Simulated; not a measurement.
# Pt on the B site in BP: how the atoms around it move

Pt on the B site in BP, a crystal with space group F4̄3m: charge state −1, in a supercell of 54 atoms whose total spin moment was set to 2 μB. The atoms were relaxed with r²SCAN.

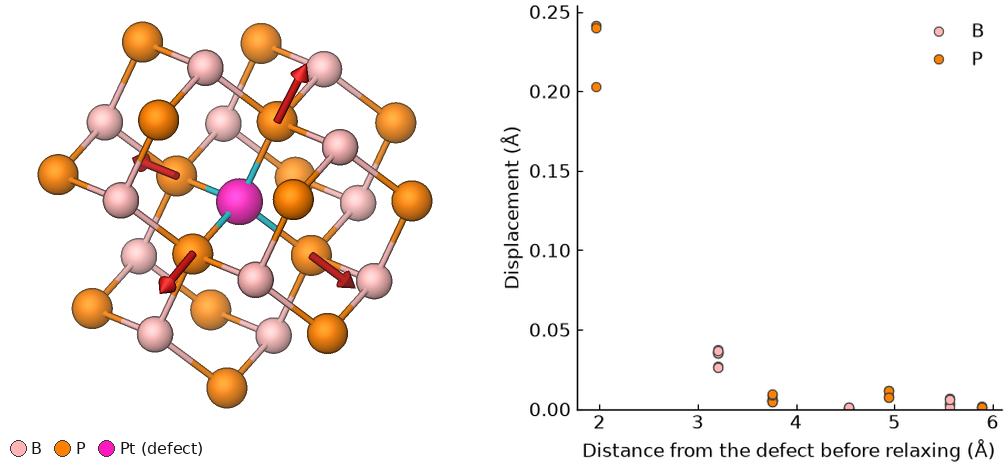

Left: the surroundings of the defect before relaxing, with arrows 6 times as long as the displacements. Right: how far each other atom moves.

The nearest neighbours of the Pt atom are four P. Their distance from it grows from 1.96 to 2.20 Å on average. The largest displacement of another atom is 0.24 Å; beyond 4.8 Å, half the shortest distance between a defect and its periodic image, no atom moves by more than 0.02 Å.

The run (relaxation of atoms, r2SCAN, spin-polarised, B26P27Pt, 54 atoms, charge -1, k-mesh 2×2×2, cutoff 500 eV) took 5.4 min on 4 threads of Arm Neoverse V2, shared host.
